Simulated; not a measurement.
Run report: C$_{2}$H$_{7}$Al, single-point calculation

C$_{2}$H$_{7}$Al, computed with RHF-CCSD(T), frozen core/def2-TZVPP.

The geometry comes from this level: PBE0-D4/def2-TZVP.

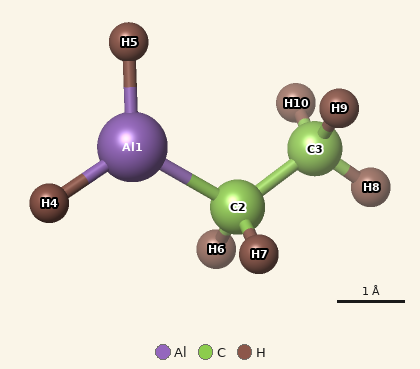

*The input geometry (ball-and-stick view, seen at a tilt; atoms are numbered from 1 in the order of the input). Sticks mark near contacts.*

**Key numbers**

```csv
quantity,value
outcome,converged
total energy,−8768.8726 eV
mean-field energy,−8755.1779 eV
CCSD correlation,−13.2395 eV
(T) correction,−0.4552 eV
T1 diagnostic,0.009
SCF solution under orbital rotations,stable
hardware,"8 threads of Arm Neoverse V1, 23 GiB of memory available, shared host"
wall time,12 s (CPU time 87 s)
peak memory,2.5 GiB
```

**Input file**
```yaml
crystal:
  periodic: [false, false, false]
  atoms:
    - {symbol: Al, position_ang: [-0.773262, 0.959150, 0.835003]}
    - {symbol: C, position_ang: [-0.024820, -0.700160, 1.556850]}
    - {symbol: C, position_ang: [-0.023244, -1.916760, 0.632874]}
    - {symbol: H, position_ang: [-0.808717, 2.270086, 1.737075]}
    - {symbol: H, position_ang: [-1.350797, 1.020259, -0.647626]}
    - {symbol: H, position_ang: [-0.568084, -0.925102, 2.485425]}
    - {symbol: H, position_ang: [0.996143, -0.475956, 1.896558]}
    - {symbol: H, position_ang: [0.408534, -2.800474, 1.112679]}
    - {symbol: H, position_ang: [0.551632, -1.730588, -0.278372]}
    - {symbol: H, position_ang: [-1.034795, -2.183556, 0.314886]}
basis:
  gaussian: {orbitals: def2-TZVPP}
correlation: {method: ccsd_t}
```

Launch command:
```bash
dft run in.yaml --threads 8 --pin off --events-out ev --progress --plain --max-ram 19148MiB
```

**Output**
```
Functional definition: HF
  name "HF"
  cite "Fock, Z. Phys. 61, 126 (1930) doi:10.1007/BF01340294"
  parent pbe
  exchange = exact_x
  correlation = 0
1154 factors; integrals over basis functions are off by at most 1.1e-3 eV
mean field evaluation 1: about -8752.3839 eV, gradient 3.2e1 eV
mean field evaluation 2: about -8752.3856 eV, gradient 3.2e1 eV
mean field evaluation 4: about -8755.1412 eV, gradient 3.0e0 eV
mean field evaluation 8: about -8755.1778 eV, gradient 1.1e-1 eV
mean field evaluation 16: about -8755.1761 eV, gradient 3.4e-1 eV
mean field -8755.17787072 eV, -321.7468522764 hartree, gradient 2.7e-6 eV, S^2 0.000000; 0 other end points of the search recorded, 0 dependent functions left out
7 core orbitals not correlated: weight in the atoms' cores, before any rotation towards them, 1.000 or more for the frozen orbitals, at most 0.000 for the correlated occupied ones
reference -8755.17787072 eV, -321.7468522764 hartree; 9, 9 occupied and 186, 186 virtual orbitals, 1154 factors
second order -12.06081558 eV of doubles, -0.00000000 eV of singles
cycle   1  -12.83233618 eV  change   -7.7e-1 eV  update   7.3e-2
cycle   2  -13.20480444 eV  change   -3.7e-1 eV  update   2.2e-2
cycle   3  -13.24116702 eV  change   -3.6e-2 eV  update   7.0e-3
cycle   4  -13.23968801 eV  change    1.5e-3 eV  update   2.0e-3
cycle   5  -13.23963684 eV  change    5.1e-5 eV  update   6.2e-4
cycle   6  -13.23955005 eV  change    8.7e-5 eV  update   2.0e-4
cycle   7  -13.23951664 eV  change    3.3e-5 eV  update   5.9e-5
cycle   8  -13.23952007 eV  change   -3.4e-6 eV  update   2.1e-5
```

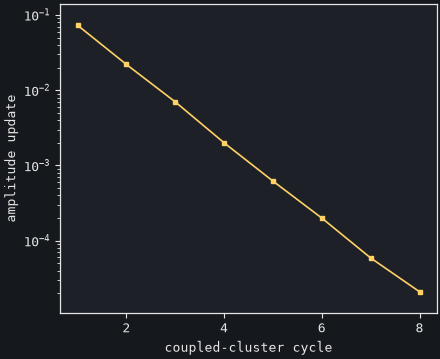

*Convergence of the coupled-cluster equations: amplitude update against the coupled-cluster cycle.*

The residual falls at every step.

```
perturbative correction -0.45517727 eV, -0.0167274561 hartree
Total energy: -8768.87256806 eV, -322.2501231210 hartree
```
